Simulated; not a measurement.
## Molecular dynamics, with input and output: CH$_{9}$NSi (part 1 of 2)

The run: molecular dynamics of CH$_{9}$NSi. Method and program: RKS PBE0-D4/def2-SVP.

Some settings of this run were made unusual or wrong on purpose. Figures and captions count atoms from 1; the log counts them from 0 in places.

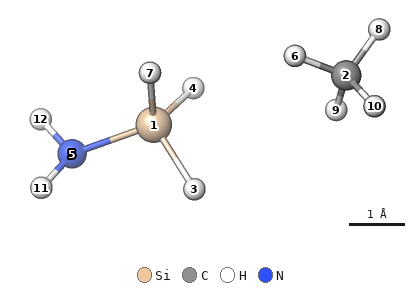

The input geometry (ball-and-stick view, seen at a tilt; atoms are numbered from 1 in the order of the input).

## What the run reported

```tsv
quantity	value
outcome	finished
mean temperature over the second half	9354 K
trajectory	25 steps, 6.25 fs
ensemble	nve
temperature in the input	20000 K
time step	0.25 fs
potential energy (last step)	−10525.0649 eV
mean-field energy (last step)	−10524.8893 eV
dispersion energy (last step)	−0.1755 eV
SCF solution under orbital rotations (last step)	stable
largest force (length of the vector) (last step)	6.996 eV/Å
dipole moment (last step)	1.51 D
hardware	4 threads of Arm Neoverse V1, 23 GiB of memory available, shared host
wall time	26 s (CPU time 91 s)
peak memory	0.47 GiB
```

The input was spoiled on purpose: far too hot. The program still converged; that alone doesn't make its numbers results for the intended system. So short a trajectory is not equilibrated.

## Input file
```yaml
crystal:
  periodic: [false, false, false]
  atoms:
    - {symbol: Si, position_ang: [-0.685146, -0.761528, -0.647751]}
    - {symbol: C, position_ang: [1.474198, 1.641443, 1.413739]}
    - {symbol: H, position_ang: [0.496886, -0.292618, -1.415435]}
    - {symbol: H, position_ang: [-1.492212, 0.390801, -0.170981]}
    - {symbol: N, position_ang: [-1.668986, -1.692132, -1.708784]}
    - {symbol: H, position_ang: [1.220328, 0.603236, 1.627107]}
    - {symbol: H, position_ang: [-0.174338, -1.476105, 0.560999]}
    - {symbol: H, position_ang: [1.184197, 2.265606, 2.258453]}
    - {symbol: H, position_ang: [0.944819, 1.972113, 0.520662]}
    - {symbol: H, position_ang: [2.548164, 1.724917, 1.249923]}
    - {symbol: H, position_ang: [-1.249969, -2.419518, -2.265627]}
    - {symbol: H, position_ang: [-2.597941, -1.956115, -1.422304]}
basis:
  gaussian: {orbitals: def2-SVP}
hamiltonian: {xc: pbe0, dispersion: d4}
md: {n_steps: 25, timestep: 0.25, temperature: 20000, ensemble: nve, seed: 478, initial_velocities: maxwell_boltzmann}
```

Run as:
```bash
dft run in.yaml --threads 4 --pin off --events-out ev --progress --plain --max-ram 9574MiB
```

## Log
```
Functional definition: PBE0
  name "PBE0"
  cite "Adamo & Barone, J. Chem. Phys. 110, 6158 (1999) doi:10.1063/1.478522"
  cite "Perdew, Burke & Ernzerhof, Phys. Rev. Lett. 77, 3865 (1996) doi:10.1103/PhysRevLett.77.3865"
  parent pbe
  parameter a = 0.25
  parameter kappa = 0.804
  parameter beta = 0.06672455060314922
  exchange = (1 - a)*pbe_x(kappa = kappa, mu = beta*pi^2/3) + a*exact_x
  correlation = pbe_c(beta = beta)
990 factors; integrals over basis functions are off by at most 3.1e-4 eV
mean field evaluation 1: about -10532.8677 eV, gradient 6.0e1 eV
mean field evaluation 2: about -10527.6999 eV, gradient 7.5e1 eV
mean field evaluation 4: about -10540.6361 eV, gradient 2.7e0 eV
mean field evaluation 8: about -10540.6636 eV, gradient 5.7e-2 eV
mean field -10540.66365443 eV, -387.3622445820 hartree, gradient 4.6e-5 eV, S^2 0.000000; 0 other end points of the search recorded, 0 dependent functions left out
the calculation of the forces begins
reference -10540.66368403 eV, -387.3622456696 hartree; 18, 18 occupied and 73, 73 virtual orbitals, 990 factors
md step     0: t =     0.00 fs  T = 20000.0 K  F+E_penalty+E_count = -10540.78591236 eV  E_kin = 25.852000 eV  conserved = -10514.93391257 eV  (22 SCF iters)
these checks for a lower state are left out or cut short: starts, cluster_reference, orbital_swaps, neighbouring_geometries, increment
990 factors; integrals over basis functions are off by at most 3.2e-4 eV
mean field evaluation 16: about -10540.4354 eV, gradient 4.2e0 eV
mean field -10540.49985703 eV, -387.3562251385 hartree, gradient 8.7e-5 eV, S^2 0.000000; 0 other end points of the search recorded, 0 dependent functions left out
the calculation of the forces begins
reference -10540.49988679 eV, -387.3562262321 hartree; 18, 18 occupied and 73, 73 virtual orbitals, 990 factors
md step     1: t =     0.25 fs  T = 19873.0 K  F+E_penalty+E_count = -10540.62257132 eV  E_kin = 25.687904 eV  conserved = -10514.93466744 eV  (23 SCF iters, 3 dispersion substeps)
[... from here on the SCF iterations and repeated set-up lines of each step are left out, up to the last step ...]
md step     2: t =     0.50 fs  T = 19486.7 K  F+E_penalty+E_count = -10540.12154747 eV  E_kin = 25.188456 eV  conserved = -10514.93309158 eV  (26 SCF iters, 3 dispersion substeps)
md step     3: t =     0.75 fs  T = 18861.1 K  F+E_penalty+E_count = -10539.30944860 eV  E_kin = 24.379892 eV  conserved = -10514.92955661 eV  (26 SCF iters, 3 dispersion substeps)
md step     4: t =     1.00 fs  T = 18039.0 K  F+E_penalty+E_count = -10538.24157081 eV  E_kin = 23.317269 eV  conserved = -10514.92430211 eV  (27 SCF iters, 3 dispersion substeps)
md step     5: t =     1.25 fs  T = 17082.2 K  F+E_penalty+E_count = -10536.99822749 eV  E_kin = 22.080516 eV  conserved = -10514.91771141 eV  (24 SCF iters, 3 dispersion substeps)
md step     6: t =     1.50 fs  T = 16066.8 K  F+E_penalty+E_count = -10535.67858006 eV  E_kin = 20.767936 eV  conserved = -10514.91064438 eV  (24 SCF iters, 3 dispersion substeps)
md step     7: t =     1.75 fs  T = 15072.2 K  F+E_penalty+E_count = -10534.38690100 eV  E_kin = 19.482361 eV  conserved = -10514.90454024 eV  (24 SCF iters, 3 dispersion substeps)
md step     8: t =     2.00 fs  T = 14165.3 K  F+E_penalty+E_count = -10533.21069051 eV  E_kin = 18.310076 eV  conserved = -10514.90061469 eV  (24 SCF iters, 3 dispersion substeps)
md step     9: t =     2.25 fs  T = 13388.3 K  F+E_penalty+E_count = -10532.20534618 eV  E_kin = 17.305741 eV  conserved = -10514.89960547 eV  (26 SCF iters, 3 dispersion substeps)
md step    10: t =     2.50 fs  T = 12751.4 K  F+E_penalty+E_count = -10531.38373277 eV  E_kin = 16.482499 eV  conserved = -10514.90123356 eV  (26 SCF iters, 3 dispersion substeps)
md step    11: t =     2.75 fs  T = 12235.0 K  F+E_penalty+E_count = -10530.71932832 eV  E_kin = 15.814997 eV  conserved = -10514.90433130 eV  (25 SCF iters, 3 dispersion substeps)
md step    12: t =     3.00 fs  T = 11802.4 K  F+E_penalty+E_count = -10530.16333585 eV  E_kin = 15.255795 eV  conserved = -10514.90754121 eV  (27 SCF iters, 3 dispersion substeps)
md step    13: t =     3.25 fs  T = 11414.1 K  F+E_penalty+E_count = -10529.66369103 eV  E_kin = 14.753820 eV  conserved = -10514.90987097 eV  (27 SCF iters, 3 dispersion substeps)
md step    14: t =     3.50 fs  T = 11038.7 K  F+E_penalty+E_count = -10529.17955705 eV  E_kin = 14.268656 eV  conserved = -10514.91090060 eV  (27 SCF iters, 3 dispersion substeps)
md step    15: t =     3.75 fs  T = 10658.7 K  F+E_penalty+E_count = -10528.68816642 eV  E_kin = 13.777475 eV  conserved = -10514.91069177 eV  (27 SCF iters, 3 dispersion substeps)
md step    16: t =     4.00 fs  T = 10270.1 K  F+E_penalty+E_count = -10528.18467402 eV  E_kin = 13.275111 eV  conserved = -10514.90956311 eV  (30 SCF iters, 3 dispersion substeps)
md step    17: t =     4.25 fs  T =  9879.2 K  F+E_penalty+E_count = -10527.67783287 eV  E_kin = 12.769910 eV  conserved = -10514.90792258 eV  (31 SCF iters, 3 dispersion substeps)
md step    18: t =     4.50 fs  T =  9498.7 K  F+E_penalty+E_count = -10527.18423785 eV  E_kin = 12.278063 eV  conserved = -10514.90617510 eV  (32 SCF iters, 3 dispersion substeps)
md step    19: t =     4.75 fs  T =  9142.9 K  F+E_penalty+E_count = -10526.72270793 eV  E_kin = 11.818053 eV  conserved = -10514.90465456 eV  (34 SCF iters, 3 dispersion substeps)
md step    20: t =     5.00 fs  T =  8824.1 K  F+E_penalty+E_count = -10526.30968258 eV  E_kin = 11.406087 eV  conserved = -10514.90359582 eV  (36 SCF iters, 3 dispersion substeps)
md step    21: t =     5.25 fs  T =  8550.9 K  F+E_penalty+E_count = -10525.95610695 eV  E_kin = 11.052950 eV  conserved = -10514.90315676 eV  (36 SCF iters, 3 dispersion substeps)
md step    22: t =     5.50 fs  T =  8326.2 K  F+E_penalty+E_count = -10525.66591079 eV  E_kin = 10.762471 eV  conserved = -10514.90344020 eV  (37 SCF iters, 3 dispersion substeps)
md step    23: t =     5.75 fs  T =  8146.6 K  F+E_penalty+E_count = -10525.43494018 eV  E_kin = 10.530330 eV  conserved = -10514.90461033 eV  (37 SCF iters, 3 dispersion substeps)
md step    24: t =     6.00 fs  T =  7997.6 K  F+E_penalty+E_count = -10525.24449058 eV  E_kin = 10.337686 eV  conserved = -10514.90680497 eV  (37 SCF iters, 3 dispersion substeps)
these checks for a lower state are left out or cut short: starts, cluster_reference, orbital_swaps, neighbouring_geometries, increment
992 factors; integrals over basis functions are off by at most 1.3e-3 eV
mean field -10524.88928782 eV, -386.7825473013 hartree, gradient 2.7e-5 eV, S^2 0.000000; 0 other end points of the search recorded, 0 dependent functions left out
the calculation of the forces begins
reference -10524.88931839 eV, -386.7825484245 hartree; 18, 18 occupied and 73, 73 virtual orbitals, 992 factors
992 factors; integrals over basis functions are off by at most 1.3e-3 eV
mean field evaluation 192: about -10498.5978 eV, gradient 6.8e1 eV
mean field -10524.88928782 eV, -386.7825473013 hartree, gradient 2.7e-5 eV, S^2 0.000000; 1 other end points of the search recorded, 0 dependent functions left out
the calculation of the forces begins
reference -10524.88931839 eV, -386.7825484245 hartree; 18, 18 occupied and 73, 73 virtual orbitals, 992 factors
md step    25: t =     6.25 fs  T =  7856.8 K  F+E_penalty+E_count = -10525.06483535 eV  E_kin = 10.155744 eV  conserved = -10514.90909183 eV  (30 SCF iters, 3 dispersion substeps)
```

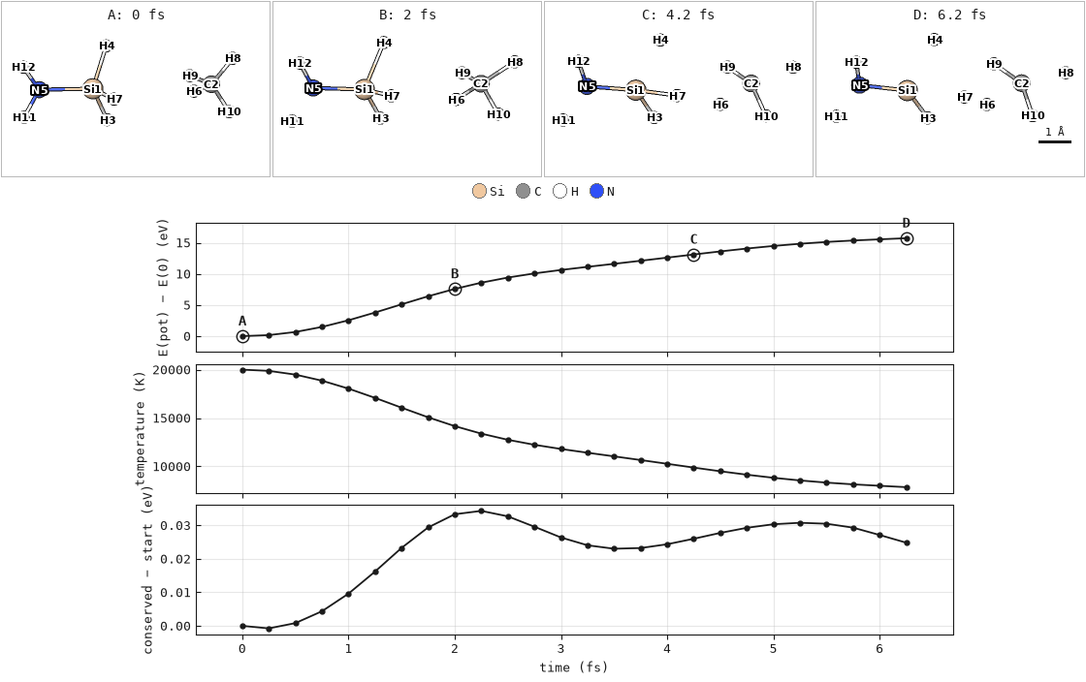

Frames of the molecular dynamics (ball-and-stick, seen at a tilt) above the curves, on which the letters mark them. The trajectory kept here has 26 frames over 6.25 fs. The temperature starts at 20000 K, ranges from 7857 to 20000 K and averages 9354 K over the second half. The potential energy ends 15.721 eV above its first value. The conserved quantity stays within 0.035 eV. After an unweighted best fit of the last frame on the first, the root-mean-square displacement is 0.74 Å, and H7 has moved furthest (1.21 Å).

```
Total energy: -10525.06486591 eV, -386.7889996770 hartree
Atom 0 at    -0.645635    -0.926304    -0.601817 Å, force     3.113256     4.932997     3.861448 eV/Å
Atom 1 at     1.281903     1.624873     1.305889 Å, force     1.658805     3.540352     0.279963 eV/Å
Atom 2 at     0.512774    -0.202378    -1.236691 Å, force    -0.285697     0.031596    -0.248570 eV/Å
Atom 3 at    -1.508268     0.102813     0.678983 Å, force     0.955939    -1.572584    -1.935602 eV/Å
Atom 4 at    -1.627076    -1.336133    -1.808675 Å, force    -2.550980    -4.671988    -0.417193 eV/Å
Atom 5 at     1.162770     0.213864     0.848267 Å, force    -1.600139    -0.885789     1.102224 eV/Å
Atom 6 at     0.529518    -0.394272     0.796942 Å, force     0.349253    -0.718818     0.438060 eV/Å
Atom 7 at     1.848903     2.920205     1.941624 Å, force    -2.374970    -3.778926    -1.117290 eV/Å
Atom 8 at     0.320145     2.002403     0.431234 Å, force     4.107854    -1.378540     2.067817 eV/Å
Atom 9 at     2.296611     0.928010     1.537935 Å, force    -2.028343     2.396976    -2.131480 eV/Å
Atom 10 at    -1.338466    -3.292397    -1.584038 Å, force    -0.282165     1.871326    -0.526034 eV/Å
Atom 11 at    -2.335959    -1.624386    -1.078111 Å, force    -1.062815     0.233398    -1.373344 eV/Å
Dipole moment:     0.086741    -0.209854     0.218290 e Å
```

## Trajectory as extended XYZ (Å, eV, eV/Å), 26 frames, from step=0 to step=25
```
12
Properties=species:S:1:pos:R:3:forces:R:3 step=0 time_fs=0.0 energy=-10540.78591 temperature=20000.0
Si   -0.6851   -0.7615   -0.6478    0.0611   0.0433   0.0730
C     1.4742    1.6414    1.4137    0.0015   0.0000   0.0011
H     0.4969   -0.2926   -1.4154    0.1333   0.0619  -0.0663
H    -1.4922    0.3908   -0.1710   -0.0703   0.1316   0.0610
N    -1.6690   -1.6921   -1.7088   -0.0345   0.1205  -0.1225
H     1.2203    0.6032    1.6271   -0.0717  -0.2861   0.0563
H    -0.1743   -1.4761    0.5610    0.0773  -0.0556   0.1552
H     1.1842    2.2656    2.2585   -0.0794   0.1702   0.2305
H     0.9448    1.9721    0.5207   -0.1483   0.0877  -0.2482
H     2.5482    1.7249    1.2499    0.2926   0.0227  -0.0452
H    -1.2500   -2.4195   -2.2656    0.1180  -0.2164  -0.1720
H    -2.5979   -1.9561   -1.4223   -0.2798  -0.0799   0.0771
12
Properties=species:S:1:pos:R:3:forces:R:3 step=1 time_fs=0.2 energy=-10540.62257 temperature=19873.0
Si   -0.6831   -0.7693   -0.6455   -0.2922   1.0380  -0.2972
C     1.4639    1.6422    1.4060    0.4205  -0.7831   1.5910
H     0.4917   -0.2943   -1.4002    0.2741   0.1634  -0.2157
H    -1.4951    0.3846   -0.1279    0.0399  -0.0656  -0.1434
N    -1.6657   -1.6743   -1.7122   -0.2407  -1.8580  -1.0627
H     1.2254    0.5715    1.5829   -0.1518   0.5077   0.3027
H    -0.1667   -1.4145    0.5308    0.4342  -0.7290   1.0377
H     1.2198    2.3140    2.2519   -0.1517  -0.4909  -0.0806
H     0.9336    1.9598    0.5509   -0.6192   0.5826  -1.4405
H     2.5390    1.6836    1.2749    0.5015   0.1833  -0.3752
H    -1.2466   -2.4834   -2.2448   -0.5701   1.2979   0.8109
H    -2.6012   -1.9500   -1.3983    0.3556   0.1537  -0.1271
12
Properties=species:S:1:pos:R:3:forces:R:3 step=2 time_fs=0.5 energy=-10540.12155 temperature=19486.7
Si   -0.6811   -0.7770   -0.6433   -0.7454   2.0653  -0.8582
C     1.4537    1.6430    1.3984    1.1266  -1.5308   3.2894
H     0.4867   -0.2959   -1.3850    0.4151   0.2694  -0.3730
H    -1.4979    0.3784   -0.0849    0.1365  -0.2427  -0.3506
N    -1.6623   -1.6566   -1.7156   -0.6129  -3.5993  -1.6106
H     1.2304    0.5400    1.5388   -0.2516   1.2052   0.5752
H    -0.1589   -1.3534    0.5012    0.9112  -1.4533   2.1366
H     1.2554    2.3620    2.2452   -0.2604  -1.1382  -0.3819
H     0.9220    1.9478    0.5803   -1.2436   1.1337  -2.7977
H     2.5302    1.6423    1.2996    0.6332   0.3352  -0.6842
H    -1.2436   -2.5464   -2.2234   -1.0254   2.5795   1.4024
H    -2.6042   -1.9437   -1.3743    0.9167   0.3761  -0.3475
12
Properties=species:S:1:pos:R:3:forces:R:3 step=3 time_fs=0.8 energy=-10539.30945 temperature=18861.1
Si   -0.6791   -0.7847   -0.6411   -1.3036   3.0770  -1.6062
C     1.4435    1.6436    1.3910    2.1136  -2.2387   5.0253
H     0.4820   -0.2973   -1.3701    0.5540   0.3789  -0.5364
H    -1.5007    0.3720   -0.0422    0.2174  -0.3977  -0.5560
N    -1.6590   -1.6390   -1.7192   -1.1030  -5.0363  -1.8588
H     1.2352    0.5093    1.4951   -0.3685   1.7899   0.8617
H    -0.1505   -1.2931    0.4729    1.5159  -2.1838   3.4385
H     1.2907    2.4094    2.2383   -0.4042  -1.7458  -0.6482
H     0.9097    1.9365    0.6081   -2.0119   1.7207  -4.2631
H     2.5218    1.6013    1.3239    0.6800   0.4839  -0.9716
H    -1.2411   -2.6080   -2.2013   -1.2848   3.5715   1.6886
H    -2.6066   -1.9372   -1.3505    1.3952   0.5804  -0.5737
12
Properties=species:S:1:pos:R:3:forces:R:3 step=4 time_fs=1.0 energy=-10538.24157 temperature=18039.0
Si   -0.6772   -0.7923   -0.6390   -1.9555   4.0109  -2.5002
C     1.4334    1.6442    1.3838    3.3225  -2.8925   6.6957
H     0.4775   -0.2985   -1.3555    0.6879   0.4902  -0.7040
H    -1.5033    0.3654    0.0003    0.2815  -0.5301  -0.7555
N    -1.6558   -1.6217   -1.7228   -1.6565  -6.1698  -1.9036
H     1.2398    0.4796    1.4520   -0.4977   2.2581   1.1503
H    -0.1411   -1.2341    0.4466    2.2374  -2.8605   4.8921
H     1.3259    2.4557    2.2311   -0.5756  -2.2935  -0.8640
H     0.8962    1.9262    0.6332   -2.8798   2.3076  -5.7369
H     2.5138    1.5605    1.3476    0.6445   0.6353  -1.2378
H    -1.2395   -2.6673   -2.1781   -1.3985   4.2819   1.7617
H    -2.6083   -1.9304   -1.3271    1.7898   0.7624  -0.7978
12
Properties=species:S:1:pos:R:3:forces:R:3 step=5 time_fs=1.2 energy=-10536.99823 temperature=17082.2
Si   -0.6753   -0.7998   -0.6369   -2.6645   4.7975  -3.4534
C     1.4235    1.6446    1.3769    4.6384  -3.4626   8.1659
H     0.4735   -0.2994   -1.3413    0.8140   0.6014  -0.8730
H    -1.5057    0.3584    0.0423    0.3286  -0.6404  -0.9457
N    -1.6526   -1.6046   -1.7265   -2.2282  -7.0303  -1.8223
H     1.2441    0.4513    1.4095   -0.6330   2.6150   1.4306
H    -0.1305   -1.1769    0.4233    3.0388  -3.4152   6.4005
H     1.3607    2.5007    2.2233   -0.7644  -2.7684  -1.0225
H     0.8809    1.9173    0.6550   -3.7606   2.8428  -7.0792
H     2.5061    1.5201    1.3706    0.5386   0.7935  -1.4839
H    -1.2387   -2.7242   -2.1538   -1.4116   4.7463   1.6970
H    -2.6088   -1.9231   -1.3041    2.1038   0.9205  -1.0139
12
Properties=species:S:1:pos:R:3:forces:R:3 step=6 time_fs=1.5 energy=-10535.67858 temperature=16066.8
Si   -0.6734   -0.8072   -0.6349   -3.3634   5.3742  -4.3347
C     1.4138    1.6448    1.3705    5.9021  -3.9061   9.2851
H     0.4700   -0.3000   -1.3276    0.9288   0.7100  -1.0404
H    -1.5080    0.3511    0.0837    0.3598  -0.7301  -1.1235
N    -1.6495   -1.5878   -1.7302   -2.7882  -7.6529  -1.6693
H     1.2480    0.4245    1.3678   -0.7690   2.8701   1.6943
H    -0.1180   -1.1216    0.4038    3.8527  -3.7845   7.8232
H     1.3950    2.5440    2.2149   -0.9597  -3.1646  -1.1241
H     0.8634    1.9102    0.6725   -4.5299   3.2664  -8.1306
H     2.4988    1.4802    1.3927    0.3810   0.9601  -1.7101
H    -1.2387   -2.7782   -2.1286   -1.3580   5.0029   1.5484
H    -2.6081   -1.9153   -1.2818    2.3438   1.0544  -1.2183
```
